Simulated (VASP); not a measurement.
# A VASP study of Te2Pt (Moncheite) (LDA): structure first, properties next, part 3 of 5

Aim: relax Te2Pt (Moncheite) with LDA, compute its properties on that cell and hold them against experiment. The start is a cell from a database of measured crystal structures.

VASP 6.6.1, plane waves and PAW; the level of theory is named at each step.

Still holding for the runs below: The k-mesh is coarse for a metal.

So far. Step 4 (Density, ELF and potential (LDA)): In this run the pressure is 0.03 GPa, small enough to go on. Step 5 (Bands along the symmetry lines (LDA)): There is no gap at this level. The relaxed cell has a = 4.017, c = 5.122 Å (conventional setting).

The database entry behind the starting cell differs from later determinations by our own check (about 0.4 % short, ideal inner coordinate), so it need not match the best structure at ambient conditions.

## Step 6: Total and projected DOS (LDA)

Level of this step: LDA; plane waves and PAW (Te, Pt) (VASP).

A density of states needs more k-points than a total energy; ISMEAR = -5 takes tetrahedra, and LORBIT projects the states on the PAW spheres. The mesh is finer than in the run before.

File INCAR:

```
SYSTEM = Te2Pt
PREC = Accurate
ENCUT = 400
EDIFF = 1E-06
NELM = 100
ISMEAR = -5
SIGMA = 0.05
LREAL = .FALSE.
ALGO = Normal
GGA = CA
NBANDS = 24
LASPH = .TRUE.
LORBIT = 11
LWAVE = .FALSE.
LCHARG = .FALSE.
KPAR = 2
NEDOS = 2001
```

File POSCAR:

```
Te2Pt
1.0
    4.0172852372      0.0000000000      0.0000000000
   -2.0086426186      3.4790710697      0.0000000000
    0.0000000000      0.0000000000      5.1216661010
Te Pt
2 1
Direct
    0.3333333333      0.6666666667      0.2623624959
    0.6666666667      0.3333333333      0.7376375041
    0.0000000000      0.0000000000      0.0000000000
```

File KPOINTS:

```
Automatic mesh
0
Gamma
8 8 6
0 0 0
```

Potentials, in the order of the species: Te and Pt (LDA family, release 64).

Command:

```console
$ mpirun -np 2 vasp_std
```

The log of the run:

```text
[... set-up lines as in an earlier step ...]
 entering main loop
       N       E                     dE             d eps       ncg     rms          rms(c)
DAV:   1     0.787165279631E+02    0.78717E+02   -0.76421E+03  2504   0.625E+02
DAV:   2    -0.132975194924E+02   -0.92014E+02   -0.87955E+02  2960   0.144E+02
DAV:   3    -0.168050602534E+02   -0.35075E+01   -0.34888E+01  3032   0.271E+01
DAV:   4    -0.168482637231E+02   -0.43203E-01   -0.43191E-01  2856   0.348E+00
DAV:   5    -0.168493161641E+02   -0.10524E-02   -0.10520E-02  3064   0.516E-01    0.137E+01
DAV:   6    -0.165486750080E+02    0.30064E+00   -0.17244E+00  2688   0.893E+00    0.868E+00
DAV:   7    -0.164270543322E+02    0.12162E+00   -0.40282E-01  2536   0.500E+00    0.399E+00
DAV:   8    -0.163925033629E+02    0.34551E-01   -0.81121E-02  3104   0.187E+00    0.810E-01
DAV:   9    -0.163927180406E+02   -0.21468E-03   -0.43209E-03  2840   0.357E-01    0.406E-01
DAV:  10    -0.163927341513E+02   -0.16111E-04   -0.38906E-04  2992   0.108E-01    0.755E-02
DAV:  11    -0.163927180364E+02    0.16115E-04   -0.78699E-05  2872   0.408E-02    0.219E-02
DAV:  12    -0.163927119641E+02    0.60722E-05   -0.31176E-06  2992   0.102E-02    0.105E-02
DAV:  13    -0.163927057363E+02    0.62278E-05   -0.64253E-07  1952   0.353E-03    0.410E-03
DAV:  14    -0.163927031391E+02    0.25972E-05   -0.66845E-08  1608   0.147E-03    0.126E-03
DAV:  15    -0.163927029320E+02    0.20706E-06   -0.75607E-09  1528   0.455E-04
   1 F= -.16392703E+02 E0= -.16392703E+02  d E =0.000000E+00
 -----------------------------------------------------------------------------
|                                                                             |
|           W    W    AA    RRRRR   N    N  II  N    N   GGGG   !!!           |
|           W    W   A  A   R    R  NN   N  II  NN   N  G    G  !!!           |
|           W    W  A    A  R    R  N N  N  II  N N  N  G       !!!           |
|           W WW W  AAAAAA  RRRRR   N  N N  II  N  N N  G  GGG   !            |
|           WW  WW  A    A  R   R   N   NN  II  N   NN  G    G                |
|           W    W  A    A  R    R  N    N  II  N    N   GGGG   !!!           |
|                                                                             |
|     Tetrahedron method does not include variations of the Fermi             |
|     occupations, so forces and stress will be inaccurate. We suggest        |
|     using a different smearing scheme ISMEAR = 1 or 2 for metals in         |
|     relaxations.                                                            |
|                                                                             |
 -----------------------------------------------------------------------------
```

The job ended after 52 s (2 MPI ranks of AMD EPYC 7R43, shared host; peak memory 0.29 GiB).

From OUTCAR (step 6):

```text
   k-points           NKPTS =     50   k-points in BZ     NKDIM =     50   number of bands    NBANDS=     24

   NELECT =      22.0000    total number of electrons

 E-fermi :   8.9821

 k-point     1 :       0.0000    0.0000    0.0000
  band No.  band energies     occupation
    ...
      6       5.0634      2.00000
      7       5.0634      2.00000
      8       6.1951      2.00000
      9       8.4302      2.00000
     10       8.4302      2.00000
     11       9.8393     -0.21739
     12       9.8393      0.00000
     13      10.5413      0.00000
     14      11.4544      0.00000
     15      13.1996      0.00000
    ...

  Total        0.0974571      0.0974571     -0.1739800      0.0000000      0.0000000      0.0000000
  in kB        2.1813073      2.1813073     -3.8940608      0.0000000      0.0000000      0.0000000
  external PRESSURE =       0.1561846 kB  Pullay stress =       0.0000000 kB

 POSITION                                       TOTAL-FORCE (eV/Angst)
 -----------------------------------------------------------------------------------
     -0.00000      2.31938      1.34373         0.000000      0.000000      0.008394
      2.00864      1.15969      3.77793        -0.000000      0.000000     -0.008394
      0.00000      0.00000      0.00000        -0.000000      0.000000      0.000000
 -----------------------------------------------------------------------------------
    total drift:                                0.000000     -0.000000     -0.000000

  FREE ENERGIE OF THE ION-ELECTRON SYSTEM (eV)
  ---------------------------------------------------
  free  energy   TOTEN  =       -16.3927029320 eV

  energy  without entropy=      -16.3927029320  energy(sigma->0) =      -16.39270293

[... 6 parts as in an earlier step ...]

[... 10 further parts left out ...]
```

With tetrahedra the forces and stress of a metal are not exact derivatives of the energy.

Numbers from this step:

* SCF cycles: 15
* irreducible k-points: 50
* free energy (TOTEN): -16.39 eV
* Fermi energy: 8.982 eV
* pressure: 0.01562 GPa
* DOS at the Fermi level: 1.049 states/eV/cell

The density of states has structure finer than the step of the table below, so its rows give means over 1 eV, whole bins alone (the curve runs from -12.0 to 6.53 eV). Peaks (eV: height): total -11.8: 5.09, -5.4: 5.33, -4.1: 7.2, -3.5: 7.32; Pt d -5.7: 2.56, -5.4: 2.48, -4.1: 4.92, -3.5: 5.61; Te p -5.7: 1.03, -5.4: 1.10, -1.8: 0.873, 1.9: 0.962; Pt p -2.6: 0.190, -1.7: 0.188, 5.0: 0.178, 6.4: 0.276; Te s -11.8: 3.30.

States under -12.0 eV and over 6.5 eV are left out. The density of states by energy, zero at the Fermi level; means over each step; values in states/eV/cell:

| energy (eV) | total | Pt d | Te p | Pt p | Te s | Pt s | Te d |
| --- | --- | --- | --- | --- | --- | --- | --- |
| -11 | 0.409 | 0.0243 | 0.00365 | 0.00895 | 0.275 | 0.00277 | 2.0e-4 |
| -10 | 0 | 0 | 0 | 0 | 0 | 0 | 0 |
| -9 | 0 | 0 | 0 | 0 | 0 | 0 | 0 |
| -8 | 0 | 0 | 0 | 0 | 0 | 0 | 0 |
| -7 | 1.18 | 0.198 | 0.299 | 0.0113 | 0.0224 | 0.172 | 0.00551 |
| -6 | 3.05 | 1.23 | 0.696 | 0.0534 | 0.0346 | 0.0919 | 0.0184 |
| -5 | 2.85 | 1.33 | 0.530 | 0.0551 | 0.0677 | 0.101 | 0.0277 |
| -4 | 4.12 | 2.79 | 0.389 | 0.0580 | 0.0527 | 0.0757 | 0.0366 |
| -3 | 3.02 | 1.47 | 0.542 | 0.125 | 0.0498 | 0.0889 | 0.0256 |
| -2 | 2.20 | 0.639 | 0.675 | 0.156 | 0.0448 | 0.0179 | 0.0216 |
| -1 | 1.28 | 0.217 | 0.490 | 0.0982 | 0.0327 | 0.0113 | 0.0171 |
| 0 | 1.05 | 0.296 | 0.318 | 0.0275 | 0.0479 | 0.0121 | 0.0229 |
| 1 | 1.79 | 0.450 | 0.630 | 0.0388 | 0.0564 | 0.0215 | 0.0418 |
| 2 | 1.43 | 0.323 | 0.609 | 0.0214 | 0.0264 | 0.0140 | 0.0260 |
| 3 | 0.317 | 0.0192 | 0.0462 | 0.0110 | 0.00734 | 0.0603 | 0.0349 |
| 4 | 1.65 | 0.0985 | 0.268 | 0.0704 | 0.0412 | 0.268 | 0.174 |
| 5 | 1.77 | 0.103 | 0.206 | 0.0840 | 0.0477 | 0.115 | 0.222 |
| 6 | 1.61 | 0.0748 | 0.122 | 0.163 | 0.0376 | 0.0212 | 0.280 |

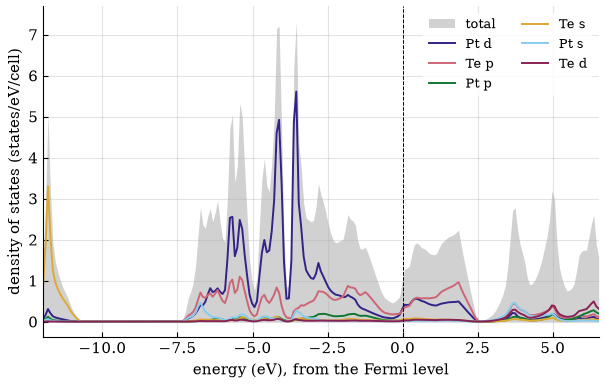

Density of states, plotted against energy.

The finer mesh and the other smearing move the Fermi level by +0.04 eV from the 6×6×4 run, a small shift, which tests the Fermi level alone. Of the states within 0.3 eV of the Fermi level, the largest shares in the PAW spheres are Te p 29 % and Pt d 29 %. The rest lies in smaller channels or between the spheres.

(Continued in part 4 of 5.)

[Lines on the potential files, build, host, timing and source positions are cut from VASP's logs without a mark.]

[Logs are printed without paths, hosts, clocks, repeated set-up lines and the standing remarks that a program may print on its own settings, such as how far it seeks lower states.]

[Hosts, paths, dates, database ids (printed as entryN), source tags and the programs' standing remarks are cut or masked in the printed files.]

[A measured line is paired with the nearest computed mode of its activity, which favours agreement.]

[In band tables of VASP the shares of atoms and orbitals are scaled to a sum of 1 inside the atoms' spheres.]
